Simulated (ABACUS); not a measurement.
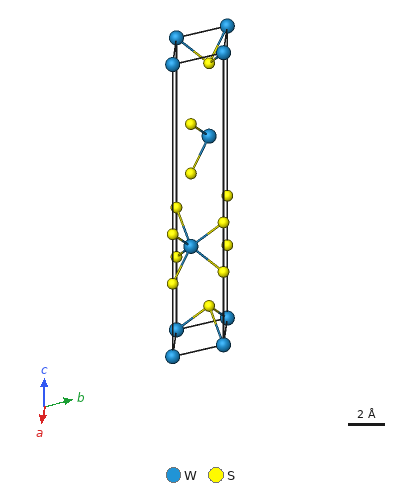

The input geometry (ball-and-stick view of the cell 3 times as large as that of the calculation, set on its symmetry axes, seen at an oblique angle).

**Band-structure run, with input and output: WS$_{2}$ (part 1 of 2)**

- system: WS$_{2}$ (R3m, 3 atoms in the cell)
- method: Kohn-Sham DFT of a periodic cell, PBEsol, SG15 ONCV 1.2 PBE, no spin polarisation (ABACUS 3.10.1)

The structure derives from an entry of the Crystallography Open Database. It belongs to a series of runs on one base structure; here: bands on the converged density.

Input file:
```
INPUT_PARAMETERS
suffix              WS2
calculation         nscf
basis_type          pw
pseudo_dir          ./
symmetry            -1
dft_functional      pbesol
ecutwfc             74.0
pseudo_rcut         7
nspin               1
nbands              30
ks_solver           dav
smearing_method     fd
smearing_sigma      0.00367493
scf_thr             1e-08
scf_nmax            100
mixing_type         broyden
mixing_beta         0.7
init_chg            file
pw_diag_thr         1e-07
out_band            1
kpar                4
```

File STRU:
```
ATOMIC_SPECIES
W 183.8400 W_ONCV_PBE-1.2.upf
S 32.0600 S_ONCV_PBE-1.2.upf

LATTICE_CONSTANT
1.8897261246

LATTICE_VECTORS
1.5790000000 0.9116360751 6.1633333333
-1.5790000000 0.9116360751 6.1633333333
0.0000000000 -1.8232721501 6.1633333333

ATOMIC_POSITIONS
Cartesian

W
0.0
1
0.0000000000 0.0000000000 0.0000000000 1 1 1

S
0.0
2
0.0000000000 0.0000000001 10.7426899999 1 1 1
0.0000000000 0.0000000001 13.8730469999 1 1 1
```

File KPT:
```
K_POINTS
13
Line
0.00000000 0.00000000 0.00000000 10 // G
0.50000000 0.00000000 0.00000000 10 // L
0.50000000 0.18125214 -0.18125214 1 // B1
0.81874786 0.50000000 0.18125214 10 // B
0.50000000 0.50000000 0.50000000 10 // Z
0.00000000 0.00000000 0.00000000 10 // G
0.34062607 0.00000000 -0.34062607 1 // X
0.65937393 0.34062607 0.00000000 10 // Q
0.50000000 0.50000000 0.00000000 10 // F
0.65937393 0.65937393 0.18125214 10 // P1
0.50000000 0.50000000 0.50000000 1 // Z
0.50000000 0.00000000 0.00000000 10 // L
0.81874786 0.34062607 0.34062607 1 // P
```

Run as:
```bash
OMP_NUM_THREADS=1 mpirun -np 4 abacus > log
```

Log:
```
ABACUS v3.10.1

               Atomic-orbital Based Ab-initio Computation at UStc

 ------------------------------------------------------------------------------------

 READING GENERAL INFORMATION
                           global_out_dir = OUT.WS2/
                           global_in_card = INPUT
                               pseudo_dir = ./
                              orbital_dir =
                                    DSIZE = 4
                                    GSIZE = 1

 READING UNITCELL INFORMATION
                                    ntype = 2
                  lattice constant (Bohr) = 1.88973
              lattice constant (Angstrom) = 1

 READING ATOM TYPE 1
                               atom label = W
                      L=0, number of zeta = 1
                      L=1, number of zeta = 1
                      L=2, number of zeta = 1
             number of atom for this type = 1

 READING ATOM TYPE 2
                               atom label = S
                      L=0, number of zeta = 1
                      L=1, number of zeta = 1
                      L=2, number of zeta = 1
             number of atom for this type = 2

                        TOTAL ATOM NUMBER = 3
CARTESIAN COORDINATES ( UNIT =       1.889726124600 Bohr ).
    atom                   x                   y                   z     mag                  vx                  vy                  vz
tauc_W1            0.0000000000        0.0000000000        0.0000000000  0.0000        0.0000000000        0.0000000000        0.0000000000
tauc_S1            0.0000000000        0.0000000001       10.7426899999  0.0000        0.0000000000        0.0000000000        0.0000000000
tauc_S2            0.0000000000        0.0000000001       13.8730469999  0.0000        0.0000000000        0.0000000000        0.0000000000

                          Volume (Bohr^3) = 359.225
                             Volume (A^3) = 53.2317

 Lattice vectors: (Cartesian coordinate: in unit of a_0)
               +1.579           +0.911636            +6.16333
               -1.579           +0.911636            +6.16333
                   +0            -1.82327            +6.16333
 Reciprocal vectors: (Cartesian coordinate: in unit of 2 pi/a_0)
            +0.316656           +0.182821          +0.0540833
            -0.316656           +0.182821          +0.0540833
                   +0           -0.365643          +0.0540833
 The esolver type has been set to : ksdft_pw

                PAO radial cut off (Bohr) = 7

 Read in pseudopotential file is W_ONCV_PBE-1.2.upf
                     pseudopotential type = NC
          exchange-correlation functional = PBE
                 nonlocal core correction = 0
                        valence electrons = 28
                                     lmax = 3
                           number of zeta = 0
                     number of projectors = 8
                           L of projector = 0
                           L of projector = 0
                           L of projector = 1
                           L of projector = 1
                           L of projector = 2
                           L of projector = 2
                           L of projector = 3
                           L of projector = 3
 XC functional updated to : pbesol
          exchange-correlation functional = PBESOL
                PAO radial cut off (Bohr) = 7

 Read in pseudopotential file is S_ONCV_PBE-1.2.upf
                     pseudopotential type = NC
          exchange-correlation functional = PBE
                 nonlocal core correction = 0
                        valence electrons = 6
                                     lmax = 1
                           number of zeta = 0
                     number of projectors = 4
                           L of projector = 0
                           L of projector = 0
                           L of projector = 1
                           L of projector = 1
 XC functional updated to : pbesol
          exchange-correlation functional = PBESOL
     initial pseudo atomic orbital number = 0

 SETUP THE ELECTRONS NUMBER
             electron number of element W = 28
       total electron number of element W = 28
             electron number of element S = 6
       total electron number of element S = 12
            AUTOSET number of electrons:  = 40
                           occupied bands = 20
                                   NBANDS = 30
                                   NLOCAL = 27

%%%%%%%%%%%%%%%%%%%%%%%%%%%%%%%%%%%%%%%%%%%%%%%%%%%%%%%%%%%%%%%%%%%%%%%%%%%%%%%%%%%%%%%%%%%%%%%%%%%%%%%%%%
 Warning: the number of valence electrons in pseudopotential > 6 for W: [Xe] 4f14 5d4 6s2
 Pseudopotentials with additional electrons can yield (more) accurate outcomes, but may be less efficient.
 If you're confident that your chosen pseudopotential is appropriate, you can safely ignore this warning.
%%%%%%%%%%%%%%%%%%%%%%%%%%%%%%%%%%%%%%%%%%%%%%%%%%%%%%%%%%%%%%%%%%%%%%%%%%%%%%%%%%%%%%%%%%%%%%%%%%%%%%%%%%

 SETUP THE PLANE WAVE BASIS
 energy cutoff for charge/potential (unit:Ry) = 296
            fft grid for charge/potential = [ 72, 72, 72 ]
                        fft grid division = [ 1, 1, 1 ]
        big fft grid for charge/potential = [ 72, 72, 72 ]
                                     nbxx = 373248
                                     nrxx = 373248

 SETUP PLANE WAVES FOR CHARGE/POTENTIAL
                    number of plane waves = 30897
                         number of sticks = 1661

 PARALLEL PW FOR CHARGE/POTENTIAL
     PROC   COLUMNS(POT)             PW
        1           1661          30897
 --------------- sum -------------------
        1           1661          30897
                            number of |g| = 2379
                                  max |g| = 26.7621
                                  min |g| = 0

----------- Double Check Mixing Parameters Begin ------------
mixing_type: broyden
mixing_beta: 0.7
mixing_gg0: 1
mixing_gg0_min: 0.1
mixing_ndim: 8
----------- Double Check Mixing Parameters End ------------

 SETUP K-POINTS
                                    nspin = 1
                                   nkstot = 94
K-POINTS DIRECT COORDINATES
 KPOINTS    DIRECT_X    DIRECT_Y    DIRECT_Z  WEIGHT
       1  0.00000000  0.00000000  0.00000000  1.0000
       2  0.05000000  0.00000000  0.00000000  1.0000
       3  0.10000000  0.00000000  0.00000000  1.0000
       4  0.15000000  0.00000000  0.00000000  1.0000
       5  0.20000000  0.00000000  0.00000000  1.0000
       6  0.25000000  0.00000000  0.00000000  1.0000
       7  0.30000000  0.00000000  0.00000000  1.0000
       8  0.35000000  0.00000000  0.00000000  1.0000
       9  0.40000000  0.00000000  0.00000000  1.0000
      10  0.45000000  0.00000000  0.00000000  1.0000
      11  0.50000000  0.00000000  0.00000000  1.0000
      12  0.50000000  0.01812521 -0.01812521  1.0000
      13  0.50000000  0.03625043 -0.03625043  1.0000
      14  0.50000000  0.05437564 -0.05437564  1.0000
      15  0.50000000  0.07250086 -0.07250086  1.0000
      16  0.50000000  0.09062607 -0.09062607  1.0000
      17  0.50000000  0.10875128 -0.10875128  1.0000
      18  0.50000000  0.12687650 -0.12687650  1.0000
      19  0.50000000  0.14500171 -0.14500171  1.0000
      20  0.50000000  0.16312693 -0.16312693  1.0000
      21  0.50000000  0.18125214 -0.18125214  1.0000
      22  0.81874786  0.50000000  0.18125214  1.0000
      23  0.78687307  0.50000000  0.21312693  1.0000
      24  0.75499829  0.50000000  0.24500171  1.0000
      25  0.72312350  0.50000000  0.27687650  1.0000
      26  0.69124872  0.50000000  0.30875128  1.0000
      27  0.65937393  0.50000000  0.34062607  1.0000
      28  0.62749914  0.50000000  0.37250086  1.0000
      29  0.59562436  0.50000000  0.40437564  1.0000
      30  0.56374957  0.50000000  0.43625043  1.0000
[... 64 further k points ...]

           k-point number in this process = 24
       minimum distributed K point number = 23

[... K-POINTS CARTESIAN COORDINATES: 24 rows ...]

[... K-POINTS DIRECT COORDINATES: 24 rows ...]

 SETUP PLANE WAVES FOR WAVE FUNCTIONS
     energy cutoff for wavefunc (unit:Ry) = 74
              fft grid for wave functions = [ 72, 72, 72 ]
                    number of plane waves = 4907
                         number of sticks = 479

 PARALLEL PW FOR WAVE FUNCTIONS
     PROC   COLUMNS(POT)             PW
        1            479           4907
 --------------- sum -------------------
        1            479           4907

 SETUP NONLOCAL PSEUDOPOTENTIALS IN PLANE WAVE BASIS
 W non-local projectors:
 projector 1 L=0
 projector 2 L=0
 projector 3 L=1
 projector 4 L=1
 projector 5 L=2
 projector 6 L=2
 projector 7 L=3
 projector 8 L=3
 S non-local projectors:
 projector 1 L=0
 projector 2 L=0
 projector 3 L=1
 projector 4 L=1
      TOTAL NUMBER OF NONLOCAL PROJECTORS = 48

 Init Non-Local PseudoPotential table :
 Init Non-Local-Pseudopotential done.

                                     npwx = 3870

 -------------------------------------------
 NONSELF-CONSISTENT
 -------------------------------------------

                                 init_chg = file
 try to read charge from file
 Read in the charge density: OUT.WS2//WS2-CHARGE-DENSITY.restart

 PW ALGORITHM --------------- ION=   1  ELEC=   1--------------------------------

 k(1/94) Iter steps (avg)=22 threshold=1e-07

 k(2/94) Iter steps (avg)=26 threshold=1e-07
 k(3/94) Iter steps (avg)=22 threshold=1e-07
 k(4/94) Iter steps (avg)=17 threshold=1e-07
 k(5/94) Iter steps (avg)=28 threshold=1e-07
 k(6/94) Iter steps (avg)=31 threshold=1e-07
 k(7/94) Iter steps (avg)=36 threshold=1e-07
 k(8/94) Iter steps (avg)=25 threshold=1e-07
 k(9/94) Iter steps (avg)=18 threshold=1e-07
 k(10/94) Iter steps (avg)=16 threshold=1e-07
```

Hardware: a run of the ABACUS calculation behind this (3 atoms in its input, one SCF iteration) on 4 MPI ranks of Intel Xeon 6975P-C (Granite Rapids).
